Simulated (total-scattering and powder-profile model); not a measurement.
# NaTiSi₂O₆ on a powder diffractometer, simulated

NaTiSi₂O₆, monoclinic, space group C2/c (No. 15); a = 9.702 Å, b = 8.880 Å, c = 5.304 Å and β = 106.8°. The scan is simulated, not measured: kinematic lines for neutrons of 2.41 Å (nuclear scattering alone), an instrument's peak width, crystallites of 200 nm and a microstrain of 0.1 %, a background and counting noise; each point is the mean of two steps.

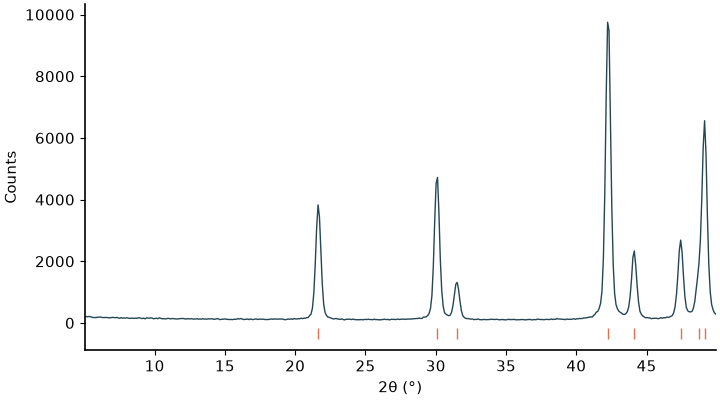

The ticks mark the lines that reach 0.4 % of the strongest. Of the eight that reach 3 % of the strongest, seven form maxima of their own and one merges with a neighbour. The highest peak, at 42.26°, is (021) with d = 3.342 Å.
